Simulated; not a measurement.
# SiSe2 (model structure): what the settings do to the optical spectrum

Settings are changed, step by step, from a base run on SiSe2 (model structure). The cell was made here by substitution or stacking, whether or not such a phase is known.

Calculated with an electronic-structure code; DFT, PBE, plane-wave PAW, default files, scalar-relativistic, independent-particle optical response without local fields.

## 1. Starting point

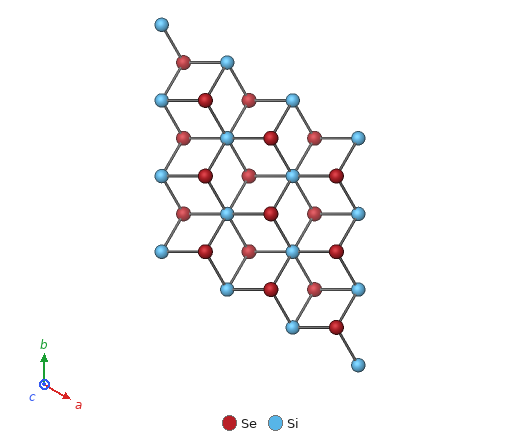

The cell as given, from above (selenium red, silicon blue). 3×3×1 cells are drawn. Some periodic images of atoms are drawn too.

The cell holds 3 atoms: 2 Se and 1 Si. Its edges and angles: a = 3.558 Å, b = 3.558 Å, c = 29.505 Å, α = 90.0°, β = 90.0°, γ = 120.0°. All Sn replaced by Si in a single layer of SnSe2. Vacuum lies along c. The height across the vacuum is the one that the program set for its solve, not the one typed.

## 2. Relaxation

Spectra hang on bond lengths, so the cell is first brought to its minimum.

This step: DFT, PBE, plane-wave PAW, default files, scalar-relativistic, relaxation.

input.yaml reads:

```yaml
crystal:
  lattice:
    - [3.55760369, 0.0, 0.0]
    - [-1.77880185, 3.08097517, 0.0]
    - [0.0, 0.0, 19.055728]
  atoms:
    - { symbol: Se, position: [0.33333333, 0.66666667, 0.42515242] }
    - { symbol: Se, position: [0.66666667, 0.33333333, 0.57484758] }
    - { symbol: Si, position: [0.0, 0.0, 0.5] }
  periodic: [true, true, false]
kpoints:
  mp_grid: { grid: [9, 9, 1] }
scf:
  occupations: { method: fermi_dirac, width: 0.05 }
hamiltonian:
  xc: pbe
  pseudopotentials: { kind: paw }
output:
  forces: true
  stress: true
relax:
  f_tol: 0.02
  max_steps: 50
  cell: {}
```

The run is started by

```sh
> dft run input.yaml --threads 4 --pin off --max-ram 8192MiB --backend cpu --events-out ev --progress --plain --runs-dir out
```

Numbers of over 12 decimals in the logs are rounded to 6 here.

Output:

```text
[...]
F+E_penalty+E_count = -11574.96273313 eV   max|allowed force component| = 4.139e-4 eV/Å   (the final SCF, on the basis selected at the relaxed cell)
  cell:  # Å, volume = 314.4604 Å³
    - [3.508077, 2.846564065868593e-9, 0]
    - [-1.754039, 3.038084, 0]
    - [0, 0, 29.505101]
  atoms:
    - { symbol: Se, position: [0.333333, 0.666667, 0.274234] }
    - { symbol: Se, position: [0.666667, 0.333333, 0.371611] }
    - { symbol: Si, position: [0, 0, 0.322923] }
[key lines of the parts left out:]
SCF converged after 6 iterations
Free energy (F): -11574.962733 eV
Fermi energy:    -5.377149 eV
P = ½ c Tr σ = -0.0006 N/m
```

It took 6.1 s on 4 threads of Arm Neoverse V2, shared host; peak memory 0.59 GiB; 22 s of CPU time.

With the open boundary the program solves in a cell lengthened to 29.5 Å along the normal; volumes below are of that cell.

The steps of the relaxation:

```
step  energy less that of the first step (eV)  largest force component (eV/Å)  volume (Å³)
   1                                   0.0000                          0.0013       323.40
   2                                  -0.0080                          0.2915       313.42
   3                                   0.0170                          0.5798       308.12
   4                                  -0.0147                          0.0084       314.79
   5                                  -0.0148                          0.0004       314.46
  6*                                  -0.0146                          0.0004       314.46
```

Relaxation steps marked * repeat the geometry before them on a plane-wave basis chosen anew for their cell, so energy and pressure can jump there. Relaxation step 3 was tried and not accepted.

The run keeps the 12 symmetry operations that it works with, so distortions that break them were not tested.

```
cell as run  before  after  change
      a (Å)   3.558  3.508  -1.4 %
      b (Å)   3.558  3.508  -1.4 %
```

The atoms that moved most (Å, along periodic axes as changes of fractional coordinates times the final cell, across vacuum about the mean position):

```
atom     dx     dy      dz  length
 Se2  0.000  0.000   0.010   0.010
 Se1  0.000  0.000  -0.010   0.010
```

Final coordinates:

```xyz
3
Lattice="3.5081 0.0000 0.0000 -1.7540 3.0381 0.0000 0.0000 0.0000 29.5051" Properties=species:S:1:pos:R:3
Se    0.0000    2.0254    8.0913
Se    1.7540    1.0127   10.9644
Si    0.0000    0.0000    9.5279
```

The relaxation ends with a largest force component of 4.1e-4 eV/Å.

## 3. Spectrum

The spectrum is a sum over vertical transitions between filled and empty bands at the fixed density, so many empty bands are needed.

This step: DFT, PBE, plane-wave PAW, default files, scalar-relativistic, independent-particle optical response without local fields.

input.yaml reads:

```yaml
crystal:
  lattice:
    - [3.5080771663, 2.8e-09, 0.0]
    - [-1.7540385856, 3.0380839431, 0.0]
    - [0.0, 0.0, 17.87]
  atoms:
    - { symbol: Se, position: [0.3333333333, 0.6666666667, 0.4196111116] }
    - { symbol: Se, position: [0.6666666667, 0.3333333333, 0.5803888884] }
    - { symbol: Si, position: [0.0, 0.0, 0.5] }
kpoints:
  mp_grid: { grid: [9, 9, 1] }
scf:
  occupations: { method: fixed }
hamiltonian:
  xc: pbe
  pseudopotentials: { kind: paw }
output:
  optics:
    e_range: [0, 20]
    de: 0.05
    sigma: 0.05
    nscf_kmesh: { grid: [15, 15, 1] }
    bands: { spectra_wanted_up_to: 20 }
```

Output:

```text
[...]
Crystal: 3 atoms, lattice volume = 190.455 Å³
Basis set: ecut = 420 eV, 3725 PW (Γ)
Bands: 22, of which v1, the nominal top of the filled ones, is band 18 counted from 1 (17 counted from 0)
[...]
k-points: 12 of 81
[...]
SCF 1 converged in 9 iterations: F = -11574.962720 eV  dr2 = 1.00e-12
[...]
SCF converged after 9 iterations
Free energy (F): -11574.962720 eV
[...]
Fermi energy:    -1.043817 eV
[...]
(head of the table of spectra)
# eps_inf(xx yy zz) = 4.640406 4.640406 3.134729
# eps_inf_bands = all
# eps_inf_summed_bands(xx yy zz) = 4.630773 4.630773 3.125000
# eps_inf_completed(xx yy zz) = 4.640406 4.640406 3.134729
# k_sum = mesh_cells
# eps2_relative_error = 0.0010
# eps_inf_relative_error = 0.0038
# f_sum_n_eff(xx yy zz) = 16.225076 16.225076 16.189518 of n_electrons = 36.000000
# f_sum_n_eff_momentum_only(xx yy zz) = 16.737069 16.737069 16.612942
# n_bands = 79
# n_bands_set_by = photon_energy
# valid_up_to_ev = 25.815956
# evaluated_top_ev = 76.450000
# all_electron_strengths = true
# band_completion = completed
# lanczos_steps = 5
# wanted_up_to_ev = 20.000000
# change_inside_cells = 0.0001 (estimated)
```

Run time: 17 s. Hardware: 4 threads; peak memory 1.1 GiB; 64 s of CPU time.

Numbers from this step:

| Quantity | Value |
| --- | --- |
| static polarisability along x | 5.177 Å |
| onset (0.5 % absorbance, or the direct gap if higher) | 1.357 eV |
| strongest absorbance peak | 4.900 eV |
| peak absorbance | 30.12 % |
| least direct gap on the mesh | 1.108 eV |
| bands summed | 79 |
| spectra valid up to | 25.82 eV |
| program's estimate of the k-sum error in Im epsilon | 0.1 % |
| electrons in the f-sum | 16.23 |

The absorbance of the free sheet, E ∥ x or y has structure finer than the step of the table below, so its rows give means over 1 eV, whole bins alone (the curve runs from 0 to 20 eV). Peaks (eV: height): 3.0: 8.34, 4.1: 24.7, 4.9: 30.1, 6.7: 18.9, 7.8: 13.2.

The absorbance of the free sheet, E ∥ x or y by photon energy; means over each step:

```
photon energy (eV)  absorbance of the free sheet, E ∥ x or y (%)
                 1                                         0.161
                 2                                          1.45
                 3                                          6.30
                 4                                          18.2
                 5                                          20.3
                 6                                          17.8
                 7                                          12.3
                 8                                          10.8
                 9                                          8.52
                10                                          4.84
                11                                          4.35
                12                                          4.71
                13                                          3.83
                14                                          3.74
                15                                          2.41
                16                                          2.22
                17                                          1.96
                18                                          1.80
                19                                          1.63
```

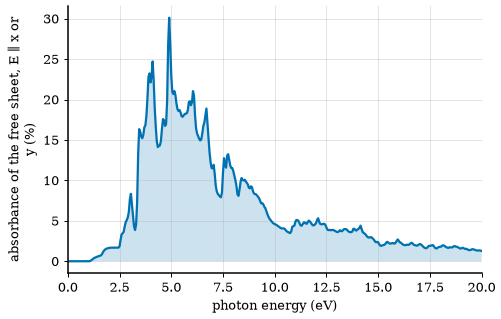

Absorbance of the free sheet, E ∥ x or y, plotted against photon energy.

## 4. Settings drawn wide

Against step 3, at the same geometry, the occupations, the smearing width and the threshold change.

A run with unusual but legal settings.

input.yaml, as its differences from that of step 3:

```diff
@@ -12,3 +12,4 @@
 scf:
-  occupations: { method: fixed }
+  occupations: { method: fermi_dirac, width: 0.1 }
+  convergence: { dr2_threshold: 1.0e-11 }
 hamiltonian:
```

Output:

```text
[...]
Crystal: 3 atoms, lattice volume = 190.455 Å³
Basis set: ecut = 420 eV, 3725 PW (Γ)
Bands: 22, of which v1, the nominal top of the filled ones, is band 18 counted from 1 (17 counted from 0)
[...]
k-points: 12 of 81
[...]
SCF 1 converged in 9 iterations: F = -11574.964708 eV  dr2 = 4.96e-13
[...]
SCF converged after 9 iterations
Free energy (F): -11574.964708 eV
[...]
Fermi energy:    -0.741836 eV
[...]
(head of the table of spectra)
# eps_inf(xx yy zz) = 4.637194 4.637194 3.133378
# eps_inf_bands = all
# eps_inf_summed_bands(xx yy zz) = 4.628331 4.628331 3.124443
# eps_inf_completed(xx yy zz) = 4.637194 4.637194 3.133378
# k_sum = mesh_cells
# eps2_relative_error = 0.0010
# eps_inf_relative_error = 0.0038
# smearing_carriers = left_out (output.optics.smearing_carriers)
# f_sum_n_eff(xx yy zz) = 16.437092 16.437092 16.402013 of n_electrons = 36.000000
# f_sum_n_eff_momentum_only(xx yy zz) = 16.836454 16.836454 16.712484
# n_bands = 89
# n_bands_set_by = photon_energy
# valid_up_to_ev = 28.788896
# evaluated_top_ev = 80.450000
# all_electron_strengths = true
# band_completion = completed
# lanczos_steps = 4
# wanted_up_to_ev = 20.000000
# change_inside_cells = 0.0001 (estimated)
```

Wall time 21 s (4 threads); peak memory 1.1 GiB; 79 s of CPU time.

This step gave:

* static polarisability along x: 5.172 Å
* onset (0.5 % absorbance, or the direct gap if higher): 1.359 eV
* strongest absorbance peak: 4.902 eV
* peak absorbance: 30.14 %
* least direct gap on the mesh: 1.110 eV
* bands summed: 89
* spectra valid up to: 28.79 eV
* electrons in the f-sum: 16.44

The absorbance of the free sheet has structure finer than the step of the table below, so its rows give means over 1 eV, whole bins alone (the curve runs from 0 to 20 eV). Peaks (eV: height): base run 3.0: 8.34, 4.1: 24.7, 4.9: 30.1, 6.7: 18.9, 7.8: 13.2; settings drawn wide 3.0: 8.35, 4.1: 24.7, 4.9: 30.1, 6.7: 18.9, 7.8: 13.3.

The runs together. Absorbance of the free sheet against photon energy; means over each step:

```
photon energy (eV)  base run (%)  settings drawn wide (%)
                 1         0.161                    0.160
                 2          1.45                     1.44
                 3          6.30                     6.29
                 4          18.2                     18.2
                 5          20.3                     20.3
                 6          17.8                     17.9
                 7          12.3                     12.3
                 8          10.8                     10.8
                 9          8.52                     8.53
                10          4.84                     4.84
                11          4.35                     4.35
                12          4.71                     4.71
                13          3.83                     3.83
                14          3.74                     3.74
                15          2.41                     2.42
                16          2.22                     2.22
                17          1.96                     1.96
                18          1.80                     1.80
                19          1.63                     1.63
```

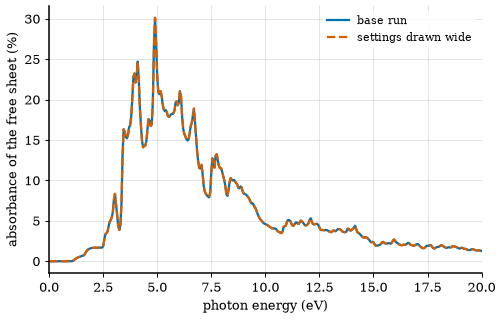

Absorbance of the free sheet, plotted against photon energy.

The static polarisability hardly moves (5.177 to 5.172 Å), the least direct gap stays at 1.11 eV, the onset stays at 1.36 eV and the strongest peak stays at 4.90 eV, at about the same cost.

## 5. Sum at the mesh points, 15×15×1

Without k·p interpolation the sum runs over the mesh points alone, as most programs do it; it is cheaper and noisier.

input.yaml, as its differences from that of step 4:

```diff
@@ -12,4 +12,3 @@
 scf:
-  occupations: { method: fermi_dirac, width: 0.1 }
-  convergence: { dr2_threshold: 1.0e-11 }
+  occupations: { method: fixed }
 hamiltonian:
@@ -23,2 +22,3 @@
     nscf_kmesh: { grid: [15, 15, 1] }
+    kdotp_interpolation: "off"
     bands: { spectra_wanted_up_to: 20 }
```

Output:

```text
[...]
Crystal: 3 atoms, lattice volume = 190.455 Å³
Basis set: ecut = 420 eV, 3725 PW (Γ)
Bands: 22, of which v1, the nominal top of the filled ones, is band 18 counted from 1 (17 counted from 0)
[...]
k-points: 12 of 81
[...]
SCF 1 converged in 9 iterations: F = -11574.962720 eV  dr2 = 1.00e-12
[...]
SCF converged after 9 iterations
Free energy (F): -11574.962720 eV
[...]
Fermi energy:    -1.043817 eV
[...]
(head of the table of spectra)
# eps_inf(xx yy zz) = 4.658461 4.658461 3.134549
# eps_inf_bands = all
# eps_inf_summed_bands(xx yy zz) = 4.648847 4.648847 3.124839
# eps_inf_completed(xx yy zz) = 4.658461 4.658461 3.134549
# k_sum = mesh_points (output.optics.kdotp_interpolation: off)
# eps_inf_relative_error = 0.0061
# f_sum_n_eff(xx yy zz) = 16.213308 16.213308 16.179231 of n_electrons = 36.000000
# f_sum_n_eff_momentum_only(xx yy zz) = 16.744371 16.744371 16.614537
# n_bands = 79
# n_bands_set_by = photon_energy
# valid_up_to_ev = 25.815956
# evaluated_top_ev = 76.400000
# all_electron_strengths = true
# band_completion = completed
# lanczos_steps = 6
# wanted_up_to_ev = 20.000000
```

Elapsed: 8 s, on 4 threads; peak memory 0.64 GiB.

This step gave:

| Property | Result |
| --- | --- |
| static polarisability along x | 5.203 Å |
| least direct gap on the mesh | 1.108 eV |
| bands summed | 79 |
| spectra valid up to | 25.82 eV |
| electrons in the f-sum | 16.21 |

The sum runs over mesh points 0.14 Å⁻¹ apart with no interpolation, so peaks are partly noise of the mesh and static values carry its error.

The absorbance of the free sheet has structure finer than the step of the table below, so its rows give means over 1 eV, whole bins alone (the curve runs from 0 to 20 eV). Peaks (eV: height): base run 3.0: 8.34, 4.1: 24.7, 4.9: 30.1, 6.7: 18.9, 7.8: 13.2; sum at the mesh points, 15×15×1 3.5: 23.6, 4.0: 27.5, 4.7: 23.1, 4.8: 31.3, 5.3: 38.5, 5.7: 23.3, 6.1: 23.0.

The runs together. Table of absorbance of the free sheet by photon energy; means over each step:

```
photon energy (eV)  base run (%)  sum at the mesh points, 15×15×1 (%)
                 1         0.161                                0.134
                 2          1.45                                 1.59
                 3          6.30                                 6.57
                 4          18.2                                 17.2
                 5          20.3                                 20.2
                 6          17.8                                 16.2
                 7          12.3                                 12.2
                 8          10.8                                 11.0
                 9          8.52                                 8.41
                10          4.84                                 4.57
                11          4.35                                 4.38
                12          4.71                                 4.70
                13          3.83                                 3.95
                14          3.74                                 3.64
                15          2.41                                 2.50
                16          2.22                                 2.12
                17          1.96                                 2.00
                18          1.80                                 1.80
                19          1.63                                 1.60
```

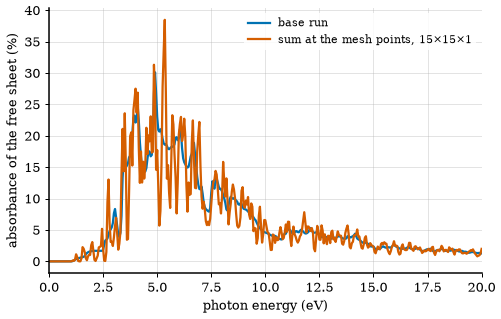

Absorbance of the free sheet against photon energy.

The static polarisability goes from 5.18 to 5.20 Å and the least direct gap stays at 1.11 eV, in 48 % of the base run's time.

## 6. Runs side by side

Times are for 4 threads of Arm Neoverse V2, shared host. Results by setting:

```
no.                                                run  static polarisability along x (Å)  least direct gap on the mesh (eV)  time  memory (GiB)
  1                                           spectrum                              5.177                              1.108  17 s           1.1
  2                                settings drawn wide                              5.172                              1.110  21 s           1.1
  3  sum at the mesh points, 15×15×1 (k not converged)                              5.203                              1.108   8 s          0.64
```

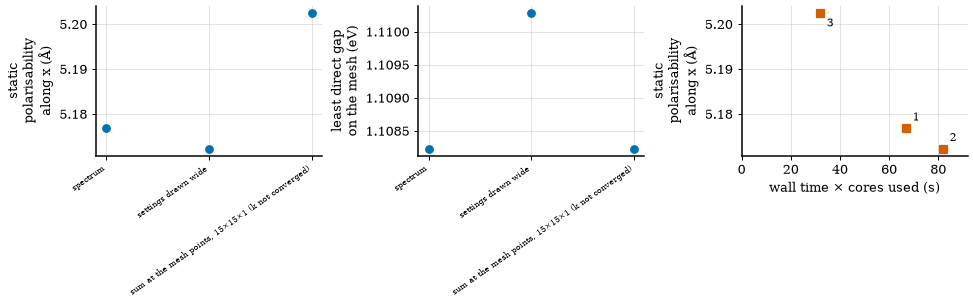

The series as plots; the last panel sets the first result against cost, with the runs numbered as in the table.

## 7. Summary of results

```yaml
static_polarisability_along_x: 5.18 Å
onset_0p5_absorbance_or_the_direct_gap_if_higher: 1.36 eV
strongest_absorbance_peak: 4.90 eV
peak_absorbance: 30.1 %
```

In words: The static polarisability changes by under 1 % in “sum at the mesh points, 15×15×1” and “settings drawn wide”. In the base run the highest peak of the absorbance is 30.1 % of normally incident light, at 4.90 eV (E ∥ x, up to 20 eV). Excitons and phonon-assisted transitions are missing, and so are local fields; PBE gaps are as a rule too small, which pulls the onset down and the polarisability up. In the base run ε includes the program's bounded estimate of what the bands above those summed add. In the base run the cell is 17.9 Å high, and the in-plane polarisability is (ε − 1) times that height over 4π; a run in another cell uses its own height.

[Logs are printed without paths, hosts, clocks, repeated set-up lines and the standing remarks that a program may print on its own settings, such as how far it seeks lower states.]

[Hosts, paths, dates, database ids (printed as entryN), source tags and the programs' standing remarks are cut or masked in the printed files.]
